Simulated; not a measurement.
# Magnetic state of CaFe2As2 from several starts

Aim: find out whether CaFe2As2 carries moments, and which collinear order costs least.

Program: an electronic-structure code. Level of theory: PBE; plane-wave spin-polarised DFT, collinear, default PAW files, self-consistent single point. Results are calculated unless marked as measured.

Experimental background.

“Low energy spin dynamics in the antiferromagnetic phase of CaFe2As2” (2009, arxiv:0902.4492) quotes from earlier work for CaFe2As2, orthorhombic, antiferromagnetic (earlier neutron work quoted by the paper): moment (ordered moment per Fe) about 0.8 μB [Literature neutron value, given elsewhere in the paper as roughly 0.8; measured on …].

Most raw output is cut from this account.

In doubt: warnings of the run leave room for a lower electronic state (step 4), so energies may not be the lowest and differences between runs may mislead; couplings from runs with rigid moments are approximate, which bears on exchange couplings and what follows from them.

### Step 1. The structure

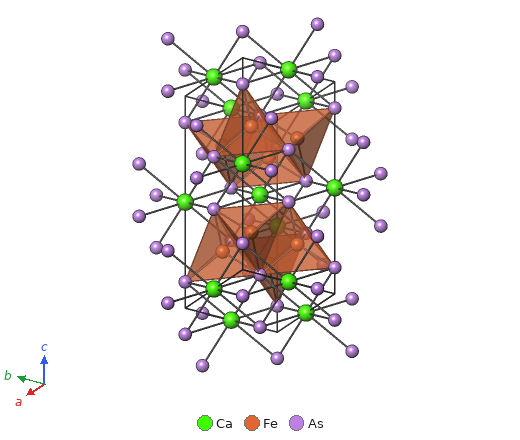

Start, viewed from a free direction; calcium green, iron orange, arsenic purple. This picture shows the conventional cell, with its axes. Some periodic images of atoms are drawn too.

### Step 2. Order 1, typed as ferro ++

A self-consistent run from these starting moments shows which magnetic state they lead to.

All moments start parallel, the simplest order.

input.yaml

```yaml
crystal:
  lattice:
    - [0.0, 2.7476037344, 5.9011939204]
    - [2.7440008356, 0.0, 5.9011939204]
    - [2.7440008356, 2.7476037344, 0.0]
  atoms:
    - { symbol: Ca, position: [0.5, 0.5, 0.5] }
    - { symbol: Fe, position: [0.25, 0.25, 0.25], spin: 2.8 }
    - { symbol: Fe, position: [0.75, 0.75, 0.75], spin: 2.8 }
    - { symbol: As, position: [0.8762355, 0.8762355, 0.1237645] }
    - { symbol: As, position: [0.1237645, 0.1237645, 0.8762355] }
magnetization:
  spin_polarized: true
kpoints:
  mp_grid: { grid: [10, 10, 10] }
hamiltonian:
  xc: pbe
scf:
  occupations: { method: fermi_dirac, width: 0.1 }
checkpoint:
  write: ground.run
  compress: false
  write_wavefunctions: false
  write_every: 100000
```

Started as:

```console
$ dft run input.yaml --threads 4 --pin off --max-ram 8192MiB --backend cpu --events-out ev --progress --plain --runs-dir out
```

Elapsed: 24 s, on 4 threads of Arm Neoverse V2, shared host; peak memory 1.1 GiB.

Site moment by atom:

```csv
atom,site moment (μB)
Ca1,0.04
Fe2,2.37
Fe3,2.37
As4,-0.02
As5,-0.02
```

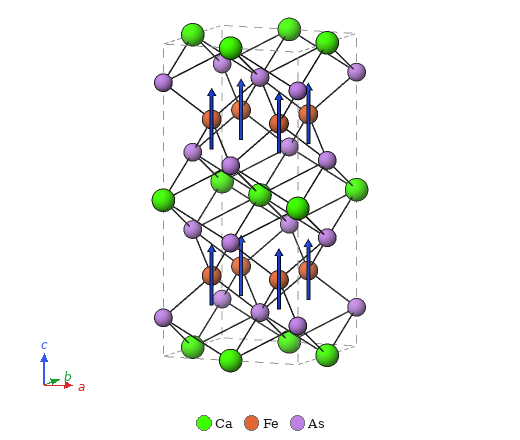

Site moment as arrows, the longest 2.37 μB. Up and down stand for the sign. Arrows give size and sign along the axis of quantisation, drawn up and down the page. Some periodic images of atoms are drawn too.

The run ends ferromagnetic, with moments up to 2.37 μB.

### Step 3. Start 2: antiferro +−

Now an order with opposed moments, at the same cutoff and smearing.

input.yaml: that of step 2 with these lines changed.

```diff
@@ -8,3 +8,3 @@
     - { symbol: Fe, position: [0.25, 0.25, 0.25], spin: 2.8 }
-    - { symbol: Fe, position: [0.75, 0.75, 0.75], spin: 2.8 }
+    - { symbol: Fe, position: [0.75, 0.75, 0.75], spin: -2.8 }
     - { symbol: As, position: [0.8762355, 0.8762355, 0.1237645] }
```

Elapsed: 52 s, on 4 threads; peak memory 1.1 GiB.

Site moment by atom:

```
atom  site moment (μB)
 Ca1              0.00
 Fe2              2.02
 Fe3             -2.02
 As4              0.00
 As5              0.00
```

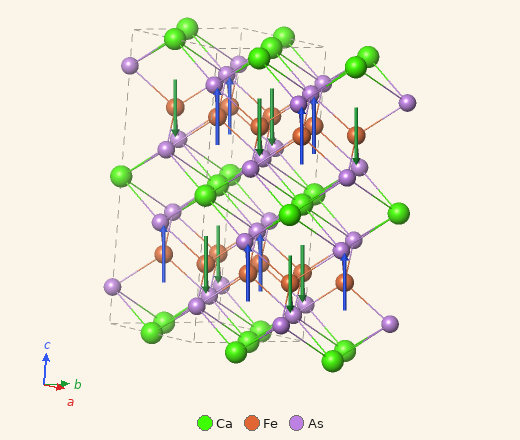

Site moment as arrows, the longest 2.02 μB. Up and down stand for the sign. Arrows give size and sign along the axis of quantisation, drawn up and down the page. The two directions have two colours. 2×1×1 conventional cells are drawn. Some periodic images of atoms are drawn too.

The run ends antiferromagnetic, with moments up to 2.02 μB, 14.1 meV an atom above the first run in free energy.

### Step 4. Run 3 (antiferro q=(1/2,1/2,0) +−+−)

Wavevectors q are in fractions of the reciprocal vectors of the first cell as typed.

The cell is doubled to 10 atoms to hold this order.

input.yaml, the sections that differ from step 3:

```yaml
crystal:
  lattice:
    - [0.0, 5.4952074688, 11.8023878408]
    - [2.7440008356, 2.7476037344, 11.8023878408]
    - [2.7440008356, 2.7476037344, 0.0]
  atoms:
    - { symbol: Ca, position: [0.0, 0.5, 0.5] }
    - { symbol: Ca, position: [0.5, 0.5, 0.5] }
    - { symbol: Fe, position: [0.0, 0.25, 0.25], spin: 2.8 }
    - { symbol: Fe, position: [0.5, 0.25, 0.25], spin: -2.8 }
    - { symbol: Fe, position: [0.0, 0.75, 0.75], spin: 2.8 }
    - { symbol: Fe, position: [0.5, 0.75, 0.75], spin: -2.8 }
    - { symbol: As, position: [0.0, 0.8762355, 0.1237645] }
    - { symbol: As, position: [0.5, 0.8762355, 0.1237645] }
    - { symbol: As, position: [0.0, 0.1237645, 0.8762355] }
    - { symbol: As, position: [0.5, 0.1237645, 0.8762355] }
kpoints:
  mp_grid: { grid: [5, 10, 10] }
# magnetization, hamiltonian, scf, checkpoint: as in step 3
```

Elapsed: 44 s, on 4 threads; peak memory 2.1 GiB; 2.8 min of CPU time.

Site moment by atom:

```
atom  site moment (μB)
 Ca1              0.00
 Ca2              0.00
 Fe3              2.03
 Fe4             -2.03
 Fe5              2.03
 Fe6             -2.03
 As7              0.00
 As8              0.00
 As9              0.00
As10              0.00
```

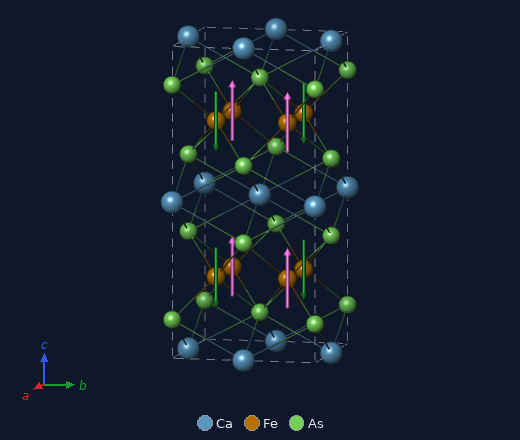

Site moment as arrows, the longest 2.03 μB. Up and down stand for the sign. Arrows give size and sign along the axis of quantisation, drawn up and down the page. The two directions have two colours. Some periodic images of atoms are drawn too.

The run ends antiferromagnetic, with moments up to 2.03 μB, 18.2 meV an atom above the first run in free energy.

### Step 5. Run 4 (antiferro q=(1/2,0,1/2) +−+−)

The density is converged from the given moments; the state reached depends on that start.

This order needs a doubled cell of 10 atoms.

This run holds the same structure in another cell (b 12.425 → 6.508 Å, c 3.883 → 8.518 Å, α 71.8 → 40.2°, β 72.6 → 25.8°, γ 17.4 → 34.7°).

input.yaml, the sections that differ from step 4:

```yaml
crystal:
  lattice:
    - [0.0, 5.4952074688, 11.8023878408]
    - [2.7440008356, 0.0, 5.9011939204]
    - [2.7440008356, 5.4952074688, 5.9011939204]
  atoms:
    - { symbol: Ca, position: [0.0, 0.5, 0.5] }
    - { symbol: Ca, position: [0.5, 0.5, 0.5] }
    - { symbol: Fe, position: [0.0, 0.25, 0.25], spin: 2.8 }
    - { symbol: Fe, position: [0.5, 0.25, 0.25], spin: -2.8 }
    - { symbol: Fe, position: [0.0, 0.75, 0.75], spin: 2.8 }
    - { symbol: Fe, position: [0.5, 0.75, 0.75], spin: -2.8 }
    - { symbol: As, position: [0.3762355, 0.8762355, 0.1237645] }
    - { symbol: As, position: [0.8762355, 0.8762355, 0.1237645] }
    - { symbol: As, position: [0.6237645, 0.1237645, 0.8762355] }
    - { symbol: As, position: [0.1237645, 0.1237645, 0.8762355] }
# magnetization, kpoints, hamiltonian, scf, checkpoint: as in step 4
```

Elapsed: 41 s, on 4 threads; peak memory 2 GiB; 2.7 min of CPU time.

The run ends antiferromagnetic, with moments up to 2.22 μB, 32.3 meV an atom below the first run in free energy.

### Step 6. Start 5: antiferro q=(0,1/2,1/2) +−+−

The cell is doubled to 10 atoms to hold this order.

This run holds the same structure in another cell (a 13.019 → 6.509 Å, b 6.508 → 13.016 Å, α 40.2 → 25.8°, β 25.8 → 40.1°).

input.yaml, the sections that differ from step 5:

```yaml
crystal:
  lattice:
    - [0.0, 2.7476037344, 5.9011939204]
    - [5.4880016712, 0.0, 11.8023878408]
    - [5.4880016712, 2.7476037344, 5.9011939204]
  atoms:
    - { symbol: Ca, position: [0.5, 0.0, 0.5] }
    - { symbol: Ca, position: [0.5, 0.5, 0.5] }
    - { symbol: Fe, position: [0.25, 0.0, 0.25], spin: 2.8 }
    - { symbol: Fe, position: [0.25, 0.5, 0.25], spin: -2.8 }
    - { symbol: Fe, position: [0.75, 0.0, 0.75], spin: 2.8 }
    - { symbol: Fe, position: [0.75, 0.5, 0.75], spin: -2.8 }
    - { symbol: As, position: [0.8762355, 0.3762355, 0.1237645] }
    - { symbol: As, position: [0.8762355, 0.8762355, 0.1237645] }
    - { symbol: As, position: [0.1237645, 0.6237645, 0.8762355] }
    - { symbol: As, position: [0.1237645, 0.1237645, 0.8762355] }
kpoints:
  mp_grid: { grid: [10, 5, 10] }
# magnetization, hamiltonian, scf, checkpoint: as in step 5
```

Run time: 41 s. Hardware: 4 threads; peak memory 2 GiB; 2.7 min of CPU time.

The run ends antiferromagnetic, with moments up to 2.22 μB, 32.6 meV an atom below the first run in free energy.

### Step 7. Run 6 (antiferro q=(0,1/2,1/2) +−−+)

The cell is doubled to 10 atoms to hold this order.

input.yaml: that of step 6 with these lines changed.

```diff
@@ -10,4 +10,4 @@
     - { symbol: Fe, position: [0.25, 0.5, 0.25], spin: -2.8 }
-    - { symbol: Fe, position: [0.75, 0.0, 0.75], spin: 2.8 }
-    - { symbol: Fe, position: [0.75, 0.5, 0.75], spin: -2.8 }
+    - { symbol: Fe, position: [0.75, 0.0, 0.75], spin: -2.8 }
+    - { symbol: Fe, position: [0.75, 0.5, 0.75], spin: 2.8 }
     - { symbol: As, position: [0.8762355, 0.3762355, 0.1237645] }
```

Run time: 39 s. Hardware: 4 threads; peak memory 2 GiB.

The run ends antiferromagnetic, with moments up to 2.17 μB, 20.1 meV an atom below the first run in free energy.

### Step 8. The states side by side

Lowest of the starts tried; no proof of the ground state. Ranking, by row:

```csv
typed order,final state,order kept,energy over the lowest (meV an atom),energy (meV a magnetic atom),largest moment (μB),net moment (μB a cell),atoms
"antiferro q=(0,1/2,1/2) +-+-",antiferromagnetic,yes,0,0,2.221,0,10
"antiferro q=(1/2,0,1/2) +-+-",antiferromagnetic,yes,0.322,0.804,2.221,0,10
"antiferro q=(0,1/2,1/2) +--+",antiferromagnetic,yes,12.5,31.25,2.168,0,10
ferro ++,ferromagnetic,yes,32.58,81.44,2.368,4.88,5
antiferro +-,antiferromagnetic,yes,46.72,116.8,2.021,0,5
"antiferro q=(1/2,1/2,0) +-+-",antiferromagnetic,yes,50.8,127,2.029,0,10
```

### Step 9. Check by the couplings

Couplings from a run on the lowest state (rigid moments), the nearest shells, then any above a tenth of the largest J:

| pair | distance (Å) | mean J (meV) | range within the shell (meV) |
| --- | --- | --- | --- |
| Fe–Fe | 2.74 | -0.128 | 28 |
| Fe–Fe | 3.88 | -8.52 | 0 |
| Fe–Fe | 5.49 | -3.51 | 3.4 |
| Fe–Fe | 5.90 | -1.36 | 0 |
| Fe–Fe | 6.14 | 1.01 | 1.6 |
| Fe–Fe | 6.51 | -0.131 | 1.3 |
| Fe–Fe | 7.06 | 0.489 | 1.5 |
| Fe–Fe | 7.77 | 0.359 | 0 |

With E = −Σ J e·e over ordered pairs, summed pair by pair out to 9.90 Å, the orders cost (meV a magnetic atom):

| typed order | self-consistent | from the couplings |
| --- | --- | --- |
| antiferro q=(0,1/2,1/2) +-+- | 0.0 | 0.0 |
| antiferro q=(1/2,0,1/2) +-+- | 0.8 | 138.2 |
| antiferro q=(0,1/2,1/2) +--+ | 31.3 | 138.3 |
| ferro ++ | 81.4 | 133.3 |
| antiferro +- | 116.8 | 149.4 |
| antiferro q=(1/2,1/2,0) +-+- | 127.0 | 143.9 |

### Step 10. Outcome

- lowest state found: antiferromagnetic (typed antiferro q=(0,1/2,1/2) +−+−)
- largest site moment in that state: 2.22 μB
- net moment a cell in that state: 0 μB
- next state: antiferromagnetic, 0.804 meV a magnetic atom higher

What this shows: Of the runs that finished, the antiferromagnetic state from the start «antiferro q=(0,1/2,1/2) +−+−» lies lowest, with moments up to 2.22 μB, 0.80 meV a magnetic atom below the next, another antiferromagnetic state. The two lowest states lie so close that the mesh, the functional or spin–orbit coupling could swap them. The couplings rank the orders otherwise than the self-consistent runs; why was not tested.

**Limits.** Only free energies at a smearing of 0.1 eV are compared; with states at the Fermi level the differences shift at zero width. Only 6 distinct end states were reached, which is no proof of the ground state: further patterns and wavevectors are not in the ranking. Computed site moments are spin alone, inside a sphere; measured ones hold the orbital part as well. The cell is a computed entry of a database, at its computed volume; whether it is the phase that this substance takes at low temperature was not checked, so the results belong to this structure alone.

Computed beside measured:

```
        quantity  measured              PBE
moment (Fe) (μB)       0.8  2.22 (+177.6 %)
```

Measured values from arxiv:0902.4492 (2009).

How well it matches: The moment is off by +177.6 %. No cell relaxation is part of this session.

[Logs and program files are shortened in this print: banners, set-up blocks, solver, clock and traceback lines can be left out without a mark of their own.]

[Logs are printed without paths, hosts, clocks, repeated set-up lines and the standing remarks that a program may print on its own settings, such as how far it seeks lower states.]

[Hosts, paths, dates, database ids (printed as entryN), source tags and the programs' standing remarks are cut or masked in the printed files.]

[Where a cell is said to come from a database of computed structures, the database is the Materials Project.]
